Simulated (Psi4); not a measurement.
**C3H5Cl (SMILES C/C=C/Cl) at HF/3-21G**

Aim: the vertical singlet–triplet gap of C3H5Cl at HF/3-21G, from 2 runs. 

Program for the calculation: Psi4 1.11.

1 further run of the same task is left out (set aside as unsound or not needed).

**Measured values to compare with.**

From NIST CCCBDB, for the gas: dipole moment 1.97 D.

The runs below are set against these values where they give the same quantity.

## (1) The structure to begin with

C3H5Cl: 9 atoms, total charge 0, spin state singlet. SMILES: `C/C=C/Cl`. Geometry: relaxed at PBE0-D4/def2-TZVP.

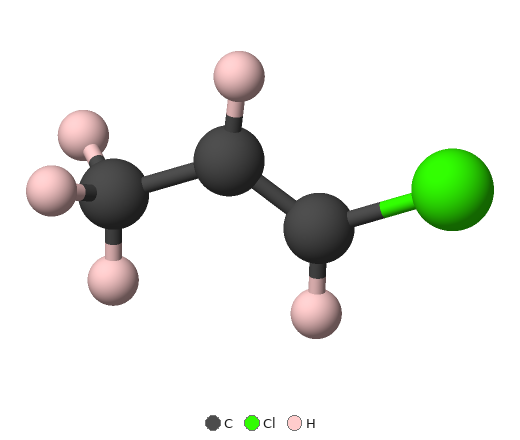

The structure, seen from a chosen angle (carbon dark grey, chlorine green, hydrogen pink).

## (2) Energy and gradient at HF/3-21G

Input file calc.inp:

```
memory 2.2 GB

molecule m {
  0 1
  C      0.174030     1.081720    -0.481760
  C      0.079560    -0.394680    -0.311190
  C     -0.271700    -0.974230     0.824660
  Cl    -0.380880    -2.682470     1.023190
  H     -0.499480     1.426620    -1.272190
  H     -0.080490     1.611010     0.438130
  H      1.185800     1.376040    -0.776810
  H      0.312930    -1.019920    -1.168380
  H     -0.519780    -0.424080     1.724330
  symmetry c1
  no_reorient
  no_com
}

set puream true
set e_convergence 1e-09
set d_convergence 1e-08
set scf_type pk

e_tot, wfn = gradient("hf/3-21G", return_wfn=True)
oeprop(wfn, "LOWDIN_CHARGES", "DIPOLE", "WIBERG_LOWDIN_INDICES")
print_variables()
```

Run with:

```sh
$ psi4 -i calc.inp -o calc.out -n 1
```

calc.out:

```text
[...]
  Running in c1 symmetry.
[...]
  Nuclear repulsion =  142.331544706865827
[...]
  Multiplicity = 1
[...]
  Nalpha       = 20
  Nbeta        = 20
[...]
    Number of basis functions: 50
[...]
   @RHF iter   1:  -573.08563790055950   -5.10352e-01   5.24358e-03 ADIIS/DIIS
[...]
   @RHF iter  12:  -573.13343803989312   -9.09495e-13   2.22468e-09 DIIS
[...]
    Orbital Energies [Eh]
    ---------------------
    Doubly Occupied:
       1A   -104.098042     2A    -11.239785     3A    -11.202682
       4A    -11.182135     5A    -10.495287     6A     -7.959341
       7A     -7.954647     8A     -7.954479     9A     -1.167639
      10A     -1.063305    11A     -0.930516    12A     -0.778572
      13A     -0.640945    14A     -0.629578    15A     -0.587611
      16A     -0.538133    17A     -0.513159    18A     -0.504679
      19A     -0.448924    20A     -0.358596
[...]
  @RHF Final Energy:  -573.13343803989312
   => Energetics <=
    Nuclear Repulsion Energy =            142.3315447068658273
    One-Electron Energy =               -1070.4338537241633276
    Two-Electron Energy =                 354.9688709774044924
    Total Energy =                       -573.1334380398930080
[...]
  -Total Gradient:
     Atom            X                  Y                   Z
    ------   -----------------  -----------------  -----------------
       1       -0.001417775897    -0.016446948430     0.003198036214
       2        0.004121004265     0.023380565972    -0.011700367713
       3       -0.004979145915    -0.059593983755     0.010875014191
       4        0.002663829005     0.046046408125    -0.004371258268
       5       -0.002988631583     0.002348066292    -0.004494650414
       6       -0.001407658810     0.002778119754     0.005070573232
       7        0.005069989224     0.002112865718    -0.002129233389
       8        0.001714089447    -0.005603718728    -0.006393024384
       9       -0.002775699736     0.004978625022     0.009944910538
[...]
 Multipole Moments:
 ------------------------------------------------------------------------------------
     Multipole            Electronic (a.u.)      Nuclear  (a.u.)        Total (a.u.)
 ------------------------------------------------------------------------------------
 L = 1.  Multiply by 2.5417464519 to convert [e a0] to [Debye]
 Dipole X            :         11.8009676          -11.6872758            0.1136918
 Dipole Y            :         84.7733239          -83.8196716            0.9536523
 Dipole Z            :        -31.5260674           31.2363603           -0.2897072
 Magnitude           :                                                    1.0031494
[...]
```

Run time: 3 s. Hardware: 1 thread of Intel Xeon Platinum 8259CL at 2.50GHz (Skylake/Cascade Lake), shared host; peak memory 0.19 GiB.

## (3) The triplet at the same level

Input file calc.dat:

```
memory 2.2 GB

molecule mol {
  0 3
  C      0.174030     1.081720    -0.481760
  C      0.079560    -0.394680    -0.311190
  C     -0.271700    -0.974230     0.824660
  Cl    -0.380880    -2.682470     1.023190
  H     -0.499480     1.426620    -1.272190
  H     -0.080490     1.611010     0.438130
  H      1.185800     1.376040    -0.776810
  H      0.312930    -1.019920    -1.168380
  H     -0.519780    -0.424080     1.724330
  units angstrom
  symmetry c1
}

set {
  basis 3-21G
  reference uhf
  puream true
  e_convergence 1e-09
  d_convergence 1e-08
  scf_type pk
  maxiter 100
}

gradient("hf")
```

Run with:

```sh
$ psi4 -n 1 calc.dat calc.out
```

calc.out:

```text
[...]
  Running in c1 symmetry.
[...]
  Nuclear repulsion =  142.331544706865827
[...]
  Multiplicity = 3
[...]
  Nalpha       = 21
  Nbeta        = 19
[...]
    Number of basis functions: 50
[...]
   @UHF iter   1:  -572.91506681361227   -3.39781e-01   5.63516e-03 DIIS/ADIIS
[...]
   @UHF iter  15:  -573.00360621313087   -9.09495e-13   3.84055e-09 DIIS
[...]
   @S^2 Observed:                2.024782767E+00
[...]
    Orbital Energies [Eh]
    ---------------------
    Alpha Occupied:
       1A   -104.107244     2A    -11.234576     3A    -11.180474
       4A    -11.175329     5A    -10.503741     6A     -7.965615
       7A     -7.965441     8A     -7.962988     9A     -1.198138
      10A     -1.083052    11A     -0.942962    12A     -0.805181
      13A     -0.645895    14A     -0.639018    15A     -0.630491
      16A     -0.554798    17A     -0.538422    18A     -0.511481
      19A     -0.455229    20A     -0.443345    21A     -0.243791
    Alpha Virtual:
      22A      0.207582    23A      0.277095    24A      0.299256
      25A      0.336813    26A      0.337250    27A      0.338991
[...]
  @UHF Final Energy:  -573.00360621313087
   => Energetics <=
    Nuclear Repulsion Energy =            142.3315447068658273
    One-Electron Energy =               -1070.2475028146473051
    Two-Electron Energy =                 354.9123518946506124
    Total Energy =                       -573.0036062131309791
  UHF NO Occupations:
  HONO-2 :   19  A 1.9948552
  HONO-1 :   20  A 1.0000000
[...]
 Multipole Moments:
 ------------------------------------------------------------------------------------
     Multipole            Electronic (a.u.)      Nuclear  (a.u.)        Total (a.u.)
 ------------------------------------------------------------------------------------
 L = 1.  Multiply by 2.5417464519 to convert [e a0] to [Debye]
 Dipole X            :         -1.2990785            1.3744873            0.0754088
 Dipole Y            :         -9.0908527            9.9170871            0.8262344
 Dipole Z            :          3.4949421           -3.6673207           -0.1723786
 Magnitude           :                                                    0.8473866
[...]
  -Total Gradient:
     Atom            X                  Y                   Z
    ------   -----------------  -----------------  -----------------
       1       -0.000459243385    -0.009878113818     0.000530208385
       2       -0.058489668804    -0.064866649550     0.192348439414
       3        0.058861485984     0.036718363397    -0.196429824870
       4        0.000781341559     0.038035368134     0.001168316835
       5       -0.002220943180    -0.000183323611    -0.003608550277
       6       -0.001320564142     0.001301465055     0.004623627842
       7        0.003806880633    -0.000365428514    -0.001837989580
       8        0.001458233436    -0.007179414169    -0.005674081289
       9       -0.002417522104     0.006417733061     0.008879853537
[...]
```

Run time: 3.3 s. Hardware: 1 thread of Intel Xeon Platinum 8259CL at 2.50GHz (Skylake/Cascade Lake), shared host; peak memory 0.19 GiB.

## (4) Summary of results

At HF/3-21G:

| quantity | value |
| --- | --- |
| singlet: total energy | -573.13344 Eh |
| singlet: dipole moment | 2.55 D |
| singlet: HOMO energy | -9.76 eV |
| singlet: LUMO energy | 4.53 eV |
| singlet: HOMO–LUMO gap | 14.29 eV |
| singlet: largest force on an atom | 3.126 eV/Å |
| triplet: total energy | -573.00361 Eh |
| triplet: dipole moment | 2.15 D |
| triplet: HOMO energy (highest over α and β) | -6.63 eV |
| triplet: LUMO energy (lowest over α and β) | 1.06 eV |
| triplet: ⟨S²⟩ | 2.025 |
| triplet: largest force on an atom | 10.863 eV/Å |
| vertical energy of the triplet above the singlet | 3.533 eV |

**Reading.** At this shape the triplet lies 3.53 eV (341 kJ/mol) above the singlet. The largest force (singlet) is 3.13 eV/Å: the shape isn't a stationary point for this species at this level. At HF/3-21G: The measured dipole moment is 1.97 D (NIST CCCBDB); the computed value is 0.58 D (29 %) too high.
